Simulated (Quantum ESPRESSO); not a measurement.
# Run report: CoPtO2, relaxation of cell and atoms (part 1 of 2)

- system: CoPtO2 (4 atoms in the cell)
- method: Kohn-Sham DFT of a periodic cell, AM05, PseudoDojo 0.4.1 SR PBE standard, spin-polarised (Quantum ESPRESSO 7.5)

The structure derives from a Materials Project entry.

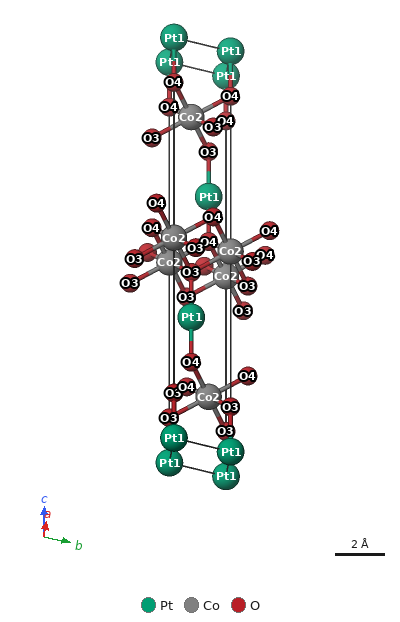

*The structure (ball-and-stick view of the cell 3 times as large as that of the calculation, set on its symmetry axes, seen at an oblique angle; bonded neighbours outside the cell are drawn too; atoms are numbered from 1 in the order of the input). An atom can appear more than once, as a periodic image.*

**Input**
```
&CONTROL
  calculation = 'vc-relax'
  prefix = 'pwscf'
  outdir = './tmp'
  pseudo_dir = './pseudo'
  tprnfor = .true.
  tstress = .true.
  disk_io = 'low'
  nstep = 40
  forc_conv_thr = 0.0004
  etot_conv_thr = 1d-05
/
&SYSTEM
  ibrav = 0
  A = 6.15919514
  nat = 4
  ntyp = 3
  ecutwfc = 96
  nbnd = 36
  input_dft = 'XC-000I-000I-120L-135L-000I-000I'
  occupations = 'smearing'
  smearing = 'fd'
  degauss = 0.00367493
  nspin = 2
  starting_magnetization(1) = 0
  starting_magnetization(2) = 0.1176
  starting_magnetization(3) = 0
/
&ELECTRONS
  conv_thr = 8d-10
  electron_maxstep = 120
  mixing_beta = 0.3
/
&IONS
  ion_dynamics = 'bfgs'
/
&CELL
  cell_dynamics = 'bfgs'
  press = 0
  press_conv_thr = 0.3
/
ATOMIC_SPECIES
Pt   195.0840 Pt.upf
Co    58.9332 Co.upf
O     15.9990 O.upf
CELL_PARAMETERS alat
   0.2292945564    0.1323832738    0.9643125399
  -0.2292945564    0.1323832738    0.9643125399
   0.0000000000   -0.2647665477    0.9643125399
ATOMIC_POSITIONS alat
Pt     0.0000000000    0.0000000000    0.0000000000
Co     0.0000000000    0.0000000000    1.4464688099
O      0.0000000000    0.0000000000    0.3247149770
O      0.0000000000    0.0000000000    2.5682226428
K_POINTS automatic
4 4 4 0 0 0
```

Hardware: 1 thread of Intel Xeon @ 2.60GHz (Ice Lake), 24 GiB of memory available, shared host.

Command:
```bash
OMP_NUM_THREADS=1 pw.x -in pw.in > pw.out
```

**Log**
```
This program is part of the open-source Quantum ESPRESSO suite
     for quantum simulation of materials; please cite
         "P. Giannozzi et al., J. Phys.:Condens. Matter 21 395502 (2009);
         "P. Giannozzi et al., J. Phys.:Condens. Matter 29 465901 (2017);
         "P. Giannozzi et al., J. Chem. Phys. 152 154105 (2020);
          URL
     in publications or presentations arising from this work. More details at

     IMPORTANT: XC functional enforced from input :
     Exchange-correlation= XC-000I-000I-120L-135L-000I-000I
                           (   0   0 120 135   0   0   0)
     Any further DFT definition will be discarded
     Please, verify this is what you really want

     Message from routine setup:
     using ibrav=0 with symmetry is DISCOURAGED, use correct ibrav instead

     G-vector sticks info
     --------------------
     sticks:   dense  smooth     PW     G-vecs:    dense   smooth      PW
     Sum        1851    1851    563                35141    35141    5907

     Using Slab Decomposition

     bravais-lattice index     =            0
     lattice parameter (alat)  =      11.6392  a.u.
     unit-cell volume          =     276.9264 (a.u.)^3
     number of atoms/cell      =            4
     number of atomic types    =            3
     number of electrons       =        47.00
     number of Kohn-Sham states=           36
     kinetic-energy cutoff     =      96.0000  Ry
     charge density cutoff     =     384.0000  Ry
     scf convergence threshold =      8.0E-10
     mixing beta               =       0.3000
     number of iterations used =            8  plain     mixing
     energy convergence thresh.=      1.0E-05
     force convergence thresh. =      4.0E-04
     press convergence thresh. =      3.0E-01
     Exchange-correlation= XC-000I-000I-120L-135L-000I-000I
                           (   0   0 120 135   0   0   0)
     nstep                     =           40

     celldm(1)=  11.639192  celldm(2)=   0.000000  celldm(3)=   0.000000
     celldm(4)=   0.000000  celldm(5)=   0.000000  celldm(6)=   0.000000

     crystal axes: (cart. coord. in units of alat)
               a(1) = (   0.229295   0.132383   0.964313 )
               a(2) = (  -0.229295   0.132383   0.964313 )
               a(3) = (   0.000000  -0.264767   0.964313 )

     reciprocal axes: (cart. coord. in units 2 pi/alat)
               b(1) = (  2.180601  1.258971  0.345669 )
               b(2) = ( -2.180601  1.258971  0.345669 )
               b(3) = (  0.000000 -2.517941  0.345669 )

     PseudoPot. # 1 for Pt read from file:
     Pt.upf
     Pseudo is Norm-conserving + core correction, Zval = 18.0
     Generated using ONCVPSP code by D. R. Hamann
     Using radial grid of 1374 points,  8 beta functions with:
                l(1) =   0
                l(2) =   0
                l(3) =   1
                l(4) =   1
                l(5) =   2
                l(6) =   2
                l(7) =   3
                l(8) =   3

     PseudoPot. # 2 for Co read from file:
     Co.upf
     Pseudo is Norm-conserving + core correction, Zval = 17.0
     Generated using ONCVPSP code by D. R. Hamann
     Using radial grid of 1388 points,  6 beta functions with:
                l(1) =   0
                l(2) =   0
                l(3) =   1
                l(4) =   1
                l(5) =   2
                l(6) =   2

     PseudoPot. # 3 for O  read from file:
     O.upf
     Pseudo is Norm-conserving + core correction, Zval =  6.0
     Generated using ONCVPSP code by D. R. Hamann
     Using radial grid of  936 points,  5 beta functions with:
                l(1) =   0
                l(2) =   0
                l(3) =   1
                l(4) =   1
                l(5) =   2

     atomic species   valence    mass     pseudopotential
     Pt               18.00   195.08400     Pt( 1.00)
     Co               17.00    58.93320     Co( 1.00)
     O                 6.00    15.99900     O ( 1.00)

     Starting magnetic structure
     atomic species   magnetization
     Pt              0.000
     Co              0.118
     O               0.000

     12 Sym. Ops., with inversion, found

   Cartesian axes

     site n.     atom                  positions (alat units)
         1        Pt     tau(   1) = (   0.0000000   0.0000000   0.0000000  )
         2        Co     tau(   2) = (   0.0000000   0.0000000   1.4464688  )
         3        O      tau(   3) = (   0.0000000   0.0000000   0.3247150  )
         4        O      tau(   4) = (   0.0000000   0.0000000   2.5682226  )

     number of k points=    13  Fermi-Dirac smearing, width (Ry)=  0.0037
                       cart. coord. in units 2pi/alat
        k(    1) = (   0.0000000   0.0000000   0.0000000), wk =   0.0156250
        k(    2) = (   0.0000000  -0.6294854   0.0864173), wk =   0.0937500
        k(    3) = (  -0.0000000   1.2589707  -0.1728347), wk =   0.0468750
        k(    4) = (  -0.5451503  -0.3147427   0.1728347), wk =   0.0937500
        k(    5) = (  -0.5451503   1.5737134  -0.0864173), wk =   0.1875000
        k(    6) = (  -0.5451503   0.9442280   0.0000000), wk =   0.0937500
        k(    7) = (   1.0903006   0.6294854  -0.3456694), wk =   0.0468750
        k(    8) = (   0.0000000   0.0000000   0.2592520), wk =   0.0312500
        k(    9) = (  -0.0000000   1.8884561   0.0000000), wk =   0.0937500
        k(   10) = (  -0.0000000   1.2589707   0.0864173), wk =   0.0937500
        k(   11) = (   1.6354509   0.9442280  -0.2592520), wk =   0.0937500
        k(   12) = (   1.6354509   0.3147427  -0.1728347), wk =   0.0937500
        k(   13) = (  -0.0000000   0.0000000  -0.5185041), wk =   0.0156250

     Dense  grid:    35141 G-vectors     FFT dimensions: (  75,  75,  75)

     WARNING: libxc functional with ID  120 depends
      on external parameters: check the user_guide of
      QE if you need to modify them or to check their
      default values.

     WARNING: libxc functional with ID  135 depends
      on external parameters: check the user_guide of
      QE if you need to modify them or to check their
      default values.
     Generating pointlists ...
     new r_m :   0.1339 (alat units)  1.5590 (a.u.) for type    1
     new r_m :   0.1271 (alat units)  1.4790 (a.u.) for type    2
     new r_m :   0.1271 (alat units)  1.4790 (a.u.) for type    3

     Initial potential from superposition of free atoms

     starting charge      46.9996, renormalised to      47.0000
     Starting wfcs are   28 randomized atomic wfcs +    8 random wfcs

     Self-consistent Calculation

     iteration #  1     ecut=    96.00 Ry     beta= 0.30
     Davidson diagonalization with overlap
     ethr =  1.00E-02,  avg # of iterations =  5.0

     total energy              =    -628.54618933 Ry
     estimated scf accuracy    <       7.36113207 Ry

     total magnetization       =     1.20 Bohr mag/cell
     absolute magnetization    =     1.32 Bohr mag/cell

     iteration #  2     ecut=    96.00 Ry     beta= 0.30
     Davidson diagonalization with overlap
     ethr =  1.00E-02,  avg # of iterations =  3.0

     total energy              =    -628.95498641 Ry
     estimated scf accuracy    <      52.49257087 Ry

     total magnetization       =     0.16 Bohr mag/cell
     absolute magnetization    =     0.27 Bohr mag/cell

     iteration #  3     ecut=    96.00 Ry     beta= 0.30
     Davidson diagonalization with overlap
     ethr =  1.00E-02,  avg # of iterations =  2.1

     total energy              =    -631.66675728 Ry
     estimated scf accuracy    <       1.78543219 Ry

     total magnetization       =     0.99 Bohr mag/cell
     absolute magnetization    =     1.03 Bohr mag/cell

     iteration #  4     ecut=    96.00 Ry     beta= 0.30
     Davidson diagonalization with overlap
     ethr =  3.80E-03,  avg # of iterations =  1.2

     total energy              =    -631.76281100 Ry
     estimated scf accuracy    <       0.17826577 Ry

     total magnetization       =     0.34 Bohr mag/cell
     absolute magnetization    =     0.59 Bohr mag/cell

     iteration #  5     ecut=    96.00 Ry     beta= 0.30
     Davidson diagonalization with overlap
     ethr =  3.79E-04,  avg # of iterations =  2.0

     total energy              =    -631.76728449 Ry
     estimated scf accuracy    <       0.24685821 Ry

     total magnetization       =     0.47 Bohr mag/cell
     absolute magnetization    =     0.67 Bohr mag/cell

     iteration #  6     ecut=    96.00 Ry     beta= 0.30
     Davidson diagonalization with overlap
     ethr =  3.79E-04,  avg # of iterations =  1.0

     total energy              =    -631.75473472 Ry
     estimated scf accuracy    <       0.20040913 Ry

     total magnetization       =     0.21 Bohr mag/cell
     absolute magnetization    =     0.41 Bohr mag/cell

     iteration #  7     ecut=    96.00 Ry     beta= 0.30
     Davidson diagonalization with overlap
     ethr =  3.79E-04,  avg # of iterations =  1.0

     total energy              =    -631.75387546 Ry
     estimated scf accuracy    <       0.05481977 Ry

     total magnetization       =    -0.01 Bohr mag/cell
     absolute magnetization    =     0.11 Bohr mag/cell

     iteration #  8     ecut=    96.00 Ry     beta= 0.30
     Davidson diagonalization with overlap
     ethr =  1.17E-04,  avg # of iterations =  2.1

     total energy              =    -631.75848342 Ry
     estimated scf accuracy    <       0.00145899 Ry

     total magnetization       =     0.03 Bohr mag/cell
     absolute magnetization    =     0.11 Bohr mag/cell

     iteration #  9     ecut=    96.00 Ry     beta= 0.30
     Davidson diagonalization with overlap
     ethr =  3.10E-06,  avg # of iterations =  4.7

     total energy              =    -631.75857427 Ry
     estimated scf accuracy    <       0.00061613 Ry

     total magnetization       =     0.03 Bohr mag/cell
     absolute magnetization    =     0.08 Bohr mag/cell

     iteration # 10     ecut=    96.00 Ry     beta= 0.30
     Davidson diagonalization with overlap
     ethr =  1.31E-06,  avg # of iterations =  2.0

     total energy              =    -631.75866385 Ry
     estimated scf accuracy    <       0.00054788 Ry

     total magnetization       =     0.03 Bohr mag/cell
     absolute magnetization    =     0.07 Bohr mag/cell

[... 59 further cycles ...]
     iteration #  9     ecut=    96.00 Ry     beta= 0.30
     Davidson diagonalization with overlap
     ethr =  6.50E-06,  avg # of iterations =  1.0

     total energy              =    -631.75918462 Ry
     estimated scf accuracy    <       0.00196131 Ry

     total magnetization       =    -0.00 Bohr mag/cell
     absolute magnetization    =     0.00 Bohr mag/cell

     iteration # 10     ecut=    96.00 Ry     beta= 0.30
     Davidson diagonalization with overlap
     ethr =  4.17E-06,  avg # of iterations =  1.4

     total energy              =    -631.75943770 Ry
     estimated scf accuracy    <       0.00006227 Ry

     total magnetization       =    -0.00 Bohr mag/cell
     absolute magnetization    =     0.00 Bohr mag/cell

     iteration # 11     ecut=    96.00 Ry     beta= 0.30
     Davidson diagonalization with overlap
     ethr =  1.32E-07,  avg # of iterations =  2.0

     total energy              =    -631.75944593 Ry
     estimated scf accuracy    <       0.00000455 Ry

     total magnetization       =    -0.00 Bohr mag/cell
     absolute magnetization    =     0.00 Bohr mag/cell

     iteration # 12     ecut=    96.00 Ry     beta= 0.30
     Davidson diagonalization with overlap
     ethr =  9.68E-09,  avg # of iterations =  2.0

     total energy              =    -631.75944655 Ry
     estimated scf accuracy    <       0.00000062 Ry

     total magnetization       =    -0.00 Bohr mag/cell
     absolute magnetization    =     0.00 Bohr mag/cell

     iteration # 13     ecut=    96.00 Ry     beta= 0.30
     Davidson diagonalization with overlap
     ethr =  1.31E-09,  avg # of iterations =  1.3

     total energy              =    -631.75944657 Ry
     estimated scf accuracy    <       0.00000016 Ry

     total magnetization       =    -0.00 Bohr mag/cell
     absolute magnetization    =     0.00 Bohr mag/cell

     iteration # 14     ecut=    96.00 Ry     beta= 0.30
     Davidson diagonalization with overlap
     ethr =  3.48E-10,  avg # of iterations =  2.0

     total energy              =    -631.75944659 Ry
     estimated scf accuracy    <       0.00000001 Ry

     total magnetization       =    -0.00 Bohr mag/cell
     absolute magnetization    =     0.00 Bohr mag/cell

     iteration # 15     ecut=    96.00 Ry     beta= 0.30
     Davidson diagonalization with overlap
     ethr =  2.86E-11,  avg # of iterations =  2.0

     total energy              =    -631.75944659 Ry
     estimated scf accuracy    <          3.8E-10 Ry

     total magnetization       =    -0.00 Bohr mag/cell
     absolute magnetization    =     0.00 Bohr mag/cell

     iteration # 16     ecut=    96.00 Ry     beta= 0.30
     Davidson diagonalization with overlap
     ethr =  8.08E-13,  avg # of iterations =  2.5

     total energy              =    -631.75944659 Ry
     estimated scf accuracy    <          5.8E-11 Ry

     total magnetization       =    -0.00 Bohr mag/cell
     absolute magnetization    =     0.00 Bohr mag/cell

     iteration # 17     ecut=    96.00 Ry     beta= 0.30
     Davidson diagonalization with overlap
     ethr =  1.24E-13,  avg # of iterations =  2.3

     total energy              =    -631.75944659 Ry
     estimated scf accuracy    <          1.8E-11 Ry

     total magnetization       =    -0.00 Bohr mag/cell
     absolute magnetization    =     0.00 Bohr mag/cell

     iteration # 18     ecut=    96.00 Ry     beta= 0.30
     Davidson diagonalization with overlap
     ethr =  1.00E-13,  avg # of iterations =  1.7

     Magnetic moment per site  (integrated on atomic sphere of radius R)
     atom   1 (R=0.134)  charge= 12.8466  magn=  0.0000
     atom   2 (R=0.127)  charge= 14.1314  magn= -0.0000
     atom   3 (R=0.127)  charge=  5.2675  magn=  0.0000
     atom   4 (R=0.127)  charge=  5.2675  magn=  0.0000

     End of self-consistent calculation

 ------ SPIN UP ------------

          k = 0.0000 0.0000 0.0000 (  4331 PWs)   bands (ev):

   -81.6917 -78.2607 -41.5821 -41.5821 -41.5563 -36.2782 -35.5745 -35.5745
    -4.6213  -2.6039   7.1762   9.6457  10.4411  10.4411  12.4234  13.6748
    13.6748  13.7529  13.7529  15.2453  15.2453  15.5631  15.5631  15.8408
    19.0984  19.0984  19.9501  22.4573  26.2334  28.6649  32.4174  34.4731
    34.4731  35.5222  39.6479  39.6479

          k = 0.0000-0.6328 0.0870 (  4312 PWs)   bands (ev):
```

Time and hardware: the AM05 cell relaxation behind this (4 atoms in its input) took 27 min of wall time on one thread of Intel Xeon at 2.6 GHz (Ice Lake). The machine was shared with other jobs.
